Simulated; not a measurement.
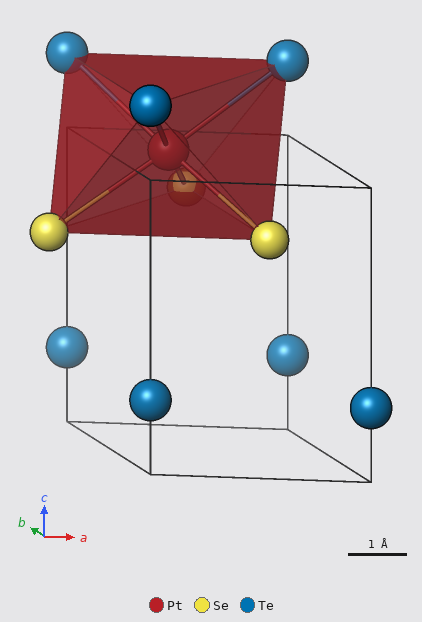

The input geometry (polyhedral view of the cell of the calculation, seen slightly off an axis; polyhedra are completed across the faces of the cell).

Run report: PtTeSe, single-point calculation

- system: PtTeSe (P3m1, 3 atoms in the cell)
- method: DFT PBEsol, scalar-relativistic, plane waves, PAW, no spin polarisation

The structure derives from a Materials Project entry. Figures and captions count atoms from 1; the log counts them from 0 in places.

Input file:
```yaml
crystal:
  lattice:
    - [3.9076679005, 0.0, 0.0]
    - [-1.9538339502, 3.3841396714, 0.0]
    - [0.0, 0.0, 5.3424151544]
  atoms:
    - { symbol: Pt, position: [0.3333333333, 0.6666666667, 0.99248566] }
    - { symbol: Se, position: [0.6666666667, 0.3333333333, 0.75489867] }
    - { symbol: Te, position: [0.0, 0.0, 0.25261467] }
basis:
  ecutwfc: 420
  ecutrho_ratio: 4
kpoints:
  mp_grid: { grid: [10, 10, 6] }
hamiltonian:
  xc: pbesol
scf:
  occupations: { method: gaussian, width: 0.05 }
output:
  forces: true
  stress: true
  eigenvalues: true
```

Run on 4 threads of AMD EPYC (Zen 5), 64 GiB of memory available, shared host.

Run as:
```bash
dft run input.yaml --threads 4 --pin off --max-ram 9216MiB --backend cpu --events-out ev --progress --plain --runs-dir out
```

What the program printed:
```
Engine: dft, x86_64-unknown-linux-gnu
Pseudopotentials: kind: paw
Pseudopotential: Pt, paw, valence charge 18, recommended cutoff 420 eV (normal), Pt.paw
Pseudopotential: Se, paw, valence charge 16, recommended cutoff 420 eV (normal), Se.paw
Pseudopotential: Te, paw, valence charge 16, recommended cutoff 420 eV (normal), Te.paw
Functional definition: PBEsol
  exchange = pbesol_x
  correlation = pbesol_c
Crystal: 3 atoms, lattice volume = 70.649 Å³
Basis set: ecut = 420 eV, 1397 PW (Γ), exchange–correlation on 54×54×72 points (8 copies of the dense FFT grid, shifted against one another)
Bands: 30, of which v1, the nominal top of the filled ones, is band 25 counted from 1 (24 counted from 0)
Symmetry: 6 space group operations
Space group: P3m1 (ITA 156), of the structure as read, at distance tolerance 4.1e-5 Å
k-points: 72 of 600 (time reversal used)
Non-local potential: Pt, projectors of the file, l = 0: 3, l = 1: 2, l = 2: 2, l = 3: 1
Non-local potential: Se, projectors of the file, l = 0: 2, l = 1: 2, l = 2: 3, l = 3: 1
Non-local potential: Te, projectors of the file, l = 0: 2, l = 1: 2, l = 2: 2, l = 3: 2
PAW form: soft (Blöchl's): semilocal exchange-correlation on the pseudo side does not see the compensation charge
PAW frozen core: Pt, regenerated for the run's functional, and the local potential with it (the file was generated under x = pbe(κ = 0.804, μ = 0.2195149727645171), c = pbe(β = 0.06672455060314922))
PAW frozen core: Se, regenerated for the run's functional, and the local potential with it (the file was generated under x = pbe(κ = 0.804, μ = 0.2195149727645171), c = pbe(β = 0.06672455060314922))
PAW frozen core: Te, regenerated for the run's functional, and the local potential with it (the file was generated under x = pbe(κ = 0.804, μ = 0.2195149727645171), c = pbe(β = 0.06672455060314922))
PAW one-centre angular grid: Pt, 590 points (default); XC on 64 Gauss nodes
PAW one-centre angular grid: Se, 590 points (default); XC on 64 Gauss nodes
PAW one-centre angular grid: Te, 590 points (default); XC on 64 Gauss nodes
Initial density: superposition of atomic densities (neutral atoms: chi_scale 0, normalization atom), corrected by the library's trained network
Initial wavefunctions: pseudopotential atomic-orbital guess
Functional: x = pbesol(κ = 0.804, μ = 0.12345679012345678), c = pbesol(β = 0.046)
SCF iter   1: F=—  HF=-24710.689929 eV  |F-HF|=—  |Δ(HF+E_count)|=         —  Δρ=3.60e-3  dr2=9.22e-3  ethr=1.77e-3  ⟨swp⟩=6.3  Hψ=9249  notcnv=0
preconditioner: auto → LDOS  [metal: Δε(μ)=0.045 eV  Ē_g=9.261 eV  σ=0.050 eV  W_gap=0.42  n_scr=22 (ndim 8)  ℏωp=20.7 eV  f_vac=0.031  D(μ)=1.17/eV (n_scr^D=2)  β→1.0]
SCF iter   2: F=—  HF=-24710.690215 eV  |F-HF|=—  |Δ(HF+E_count)|=   2.86e-4  Δρ=2.48e-3  dr2=5.91e-3  ethr=1.84e-5  ⟨swp⟩=2.0  Hψ=4763  notcnv=0  defer=61
SCF iter   3: F=—  HF=-24710.687850 eV  |F-HF|=—  |Δ(HF+E_count)|=   2.37e-3  Δρ=3.81e-4  dr2=1.54e-4  ethr=1.18e-5  ⟨swp⟩=2.0  Hψ=3894  notcnv=0  defer=61
SCF iter   4: F=—  HF=-24710.687822 eV  |F-HF|=—  |Δ(HF+E_count)|=   2.81e-5  Δρ=9.36e-5  dr2=5.16e-6  ethr=3.07e-7  ⟨swp⟩=2.0  Hψ=3249  notcnv=0  defer=61
SCF iter   5: F=—  HF=-24710.687818 eV  |F-HF|=—  |Δ(HF+E_count)|=   4.16e-6  Δρ=2.37e-5  dr2=3.80e-7  ethr=1.03e-8  ⟨swp⟩=2.0  Hψ=3250  notcnv=0  defer=61
SCF iter   6: F=-24710.687818 eV  HF=-24710.687818 eV  |F-HF|=2.71e-8  |Δ(HF+E_count)|=   2.42e-7  Δρ=8.18e-6  dr2=7.09e-8  ethr=2.00e-10  ⟨swp⟩=8.6  Hψ=10306  notcnv=0
SCF 1 converged in 6 iterations: F = -24710.687818 eV  dr2 = 7.09e-8
  greatest PAW one-centre occupation: 1.000 electrons in one spin orbital (limit 2), on the Pt atom at site 0 (counted from 0), in its partial waves of l = 0
```

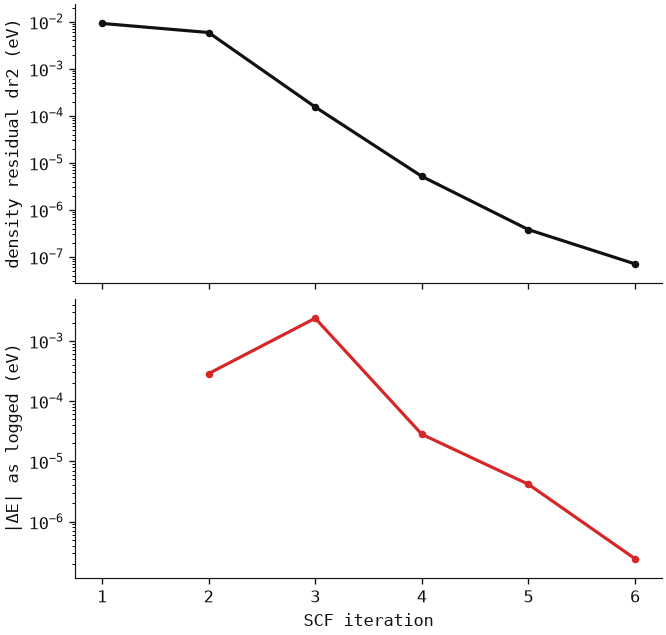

Convergence of the self-consistent field: density residual dr2 and size of the energy change against the SCF iteration. The residual falls at every step.

```
SCF converged after 6 iterations
Free energy (F): -24710.687818 eV
Harris-Foulkes:  -24710.687818 eV  (|F-HF|=2.71e-8)
Internal energy: -24710.686415 eV  (E = F + TS)
E sigma→0 (E₀):  -24710.687117 eV
Entropy (-TS):   -0.001402 eV (-0.467 meV/atom)
Fermi energy:    12.423121 eV
--- Per-component energies (eV) ---
  E_band       = -876.195578
  E_kinetic    = 936.681753
  E_local      = -5924.088295  (includes V_loc(G=0)·N_el)
  E_nonlocal   = -697.042700
  E_hartree    = 2884.292083
  E_xc         = -486.990269
  E_vxc        = -504.642419  (∫ρ·V_xc dr)
  E_paw        = -15769.997324  (= ΣΔE_a)
  E_vpaw       = -455.690078  (= ΣTr[D̂ρ^β])
  E_aug_tail   = -0.000589  (compensation charges beyond the density's cutoff)
  E_ewald      = -5655.211321
  E_core_change = 1.670247  (= ΣΔE_core)
  E_smearing   = -0.001402  (= −TS)
  E_closure    = -0.000000  (closes the sum)
  Σ components = -24710.687818   (vs F -24710.687818, Δ=0.00e0)
--- Forces (eV/Å), atoms counted from 1 ---
  atom   1  Pt     0.00000000    -0.00000000    -0.09874569
  atom   2  Se    -0.00000000     0.00000000     0.12055698
  atom   3  Te     0.00000000     0.00000000    -0.02168659
  max |Σ_I F_I| component: 1.25e-4 eV/Å
--- Stress (GPa, compression-positive) ---
       -2.074666       0.000000      -0.000000
        0.000000      -2.074666       0.000000
       -0.000000       0.000000      -3.123880
  P = ⅓ Tr σ = -2.4244 GPa (-24.244 kbar)
--- Band table (eV; the first three rows and the last of 72) ---
  k-point 0: bands = ["-86.7907", "-40.9962", "-40.9962", "-40.9263", "-35.9129", "-35.9129", "-35.9116", "-35.9104", "-35.9104", "-25.0790", "-25.0790", "-25.0585", "-25.0585", "-25.0509", "-2.1940", "0.7202", "5.7981", "6.6267", "6.6267", "8.7142", "8.7142", "9.8773", "11.7013", "11.7013", "13.1513", "13.8842", "13.8842", "15.4148", "16.7629", "18.9965"]
  k-point 1: bands = ["-86.7907", "-40.9962", "-40.9962", "-40.9263", "-35.9129", "-35.9129", "-35.9116", "-35.9104", "-35.9104", "-25.0790", "-25.0790", "-25.0585", "-25.0585", "-25.0509", "-2.1099", "0.4847", "6.1655", "6.6393", "6.6393", "8.7084", "8.7084", "9.8754", "11.5850", "11.5850", "12.4900", "14.0777", "14.0777", "15.7628", "17.2005", "18.8789"]
  k-point 2: bands = ["-86.7907", "-40.9962", "-40.9962", "-40.9263", "-35.9129", "-35.9129", "-35.9116", "-35.9104", "-35.9104", "-25.0790", "-25.0790", "-25.0585", "-25.0585", "-25.0509", "-1.9016", "0.0147", "6.6649", "6.6649", "6.9813", "8.6975", "8.6975", "9.8430", "11.3830", "11.3830", "11.3850", "14.4619", "14.4619", "16.3891", "17.9775", "18.5975"]
  k-point 71: bands = ["-86.7906", "-41.0002", "-40.9993", "-40.9259", "-35.9132", "-35.9128", "-35.9115", "-35.9104", "-35.9102", "-25.0769", "-25.0756", "-25.0595", "-25.0586", "-25.0478", "-0.8690", "0.7206", "6.1624", "6.4905", "6.9217", "8.0795", "8.2665", "8.7993", "9.1028", "9.8863", "10.1196", "13.9906", "14.5929", "17.7402", "18.7814", "19.3697"]
```

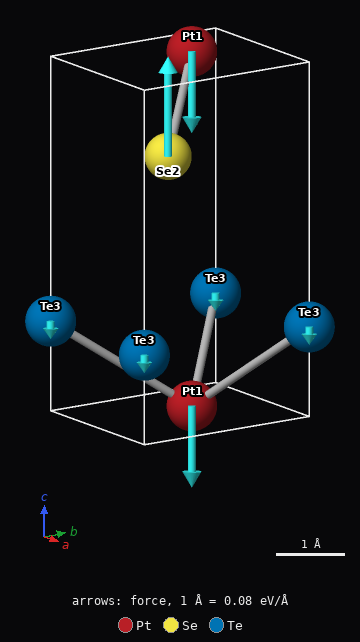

Forces on the atoms as teal arrows (ball-and-stick view of the cell of the calculation, seen slightly off an axis; atoms are numbered from 1 in the order of the input). The largest act on Se2 (0.12 eV/Å); Pt1 (0.10 eV/Å). The geometry is not a stationary point of this energy.

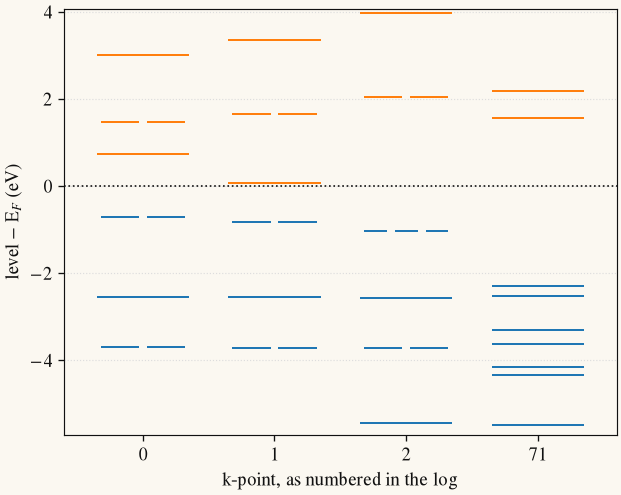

Kohn–Sham levels near the Fermi level (dotted) at the few k-points that the log prints; levels within 0.02 eV of each other stand side by side. The system is metallic on the full mesh.

Key numbers:

```tsv
quantity	value
outcome	converged
space group (tolerance 0.01 Å)	P3m1 (156)
electrons treated	50
free energy	−24710.6878 eV
Fermi energy	12.423 eV
gap on the k-point mesh	none (metallic)
pressure	−2.42 GPa
largest force (length of the vector)	0.121 eV/Å
wall time	1.4 s (CPU time 4.8 s)
peak memory	0.5 GiB
```

Spin–orbit coupling is left out, which matters for Pt.
